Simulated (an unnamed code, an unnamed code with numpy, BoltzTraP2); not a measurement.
## CsPbCl3: Seebeck coefficient, 900 K against p-type doping, fitted and tested on a withheld row

System: CsPbCl3, 1 Cs, 1 Pb and 3 Cl in the cell, space group Pm-3m. Cell as run: a = 5.605, b = 5.605, c = 5.605 Å, angles 90.0, 90.0, 90.0°, 5 atoms. From the study “CsPbCl3: band edges, effective masses and transport”.

Method: DFT PBEsol, scalar-relativistic, plane waves, PAW (unnamed code). Settings shared by all rows: cutoff 420 eV, Gaussian occupations. Semilocal functionals usually give gaps that are too small, and light masses that are too light along with them. Spin–orbit coupling is left out, which can shift and split bands of the heavier elements.

Boltzmann transport in rigid bands with a constant relaxation time, without phonon drag. Mean of the diagonal.

Results; the value marked ? is withheld:

```csv
p-type doping (cm⁻³),"Seebeck coefficient, 900 K (μV/K)"
1.000e17,625.2
1.000e18,?
3.000e18,334.9
1.000e19,237.6
3.000e19,159.1
1.000e20,96.7
3.000e20,71.1
```

**Question.** Fit the rows given and predict the Seebeck coefficient, 900 K at p-type doping = 1.000e18 cm⁻³.

**Law.** For a non-degenerate semiconductor the Seebeck coefficient moves by (k/e) ln 10 = 198 μV/K for each decade of carriers, a straight line in log10 n. Only rows with |S| over 200 μV/K (a picked bound, near the onset of degeneracy) and past any maximum of |S| are used. In symbols, S = c0 + c1 log10 n, with Seebeck coefficient, 900 K in μV/K.

**Fit.** Least squares on 3 rows: the means are 18.159 for log10 n and 399.233 for the value; the sums about the means are Sxx = 2.15169 and Sxy = -418.287. So c1 = Sxy/Sxx = -194.4 and c0 = 399.233 − c1 × 18.159 = 3929.34.

```csv
p-type doping (cm⁻³),log10 n,computed,fit,computed − fit
1.000e17,17,625.2,624.54,0.66
3.000e18,18.477,334.9,337.41,-2.51
1.000e19,19,237.6,235.74,1.86
```

The slope is -194 μV/K a decade, 98 % of the non-degenerate 198.

**Prediction.** At p-type doping = 1.000e18 cm⁻³, log10 n = 18, so the law predicts 430.14 μV/K. The computed value is 427.7 μV/K, 2.44 below the prediction (0.6 % of it). The row lies between fitted rows, so this is an interpolation.

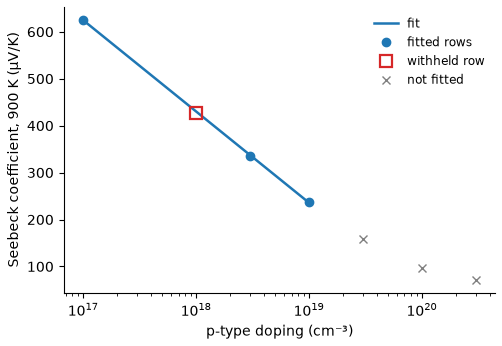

The rows, the fitted law and the withheld row.

Measured cost of this study's runs, whether or not they are used above (unnamed code, PBEsol, CsPbCl3, 5 atoms, cutoff 420 eV), all on 4 threads of Arm Neoverse V2, shared host:

| run | k-mesh | dense mesh | wall time |
| --- | --- | --- | --- |
| SCF | 4×4×4 | – | 1.6 s |
| SCF | 6×6×6 | – | 1.9 s |
| SCF, dense-mesh levels and bands, from a saved state | 6×6×6 | 10×10×10 | 5.6 s |
| SCF and states at listed k-points, from a saved state | 6×6×6 | – | 7.2 s |

[Launcher and loader lines and one remark on files are left out of these logs.]

[Logs are printed without paths, hosts, clocks, repeated set-up lines and the standing remarks that a program may print on its own settings, such as how far it seeks lower states.]

[Hosts, paths, dates, database ids (printed as entryN), source tags and the programs' standing remarks are cut or masked in the printed files.]
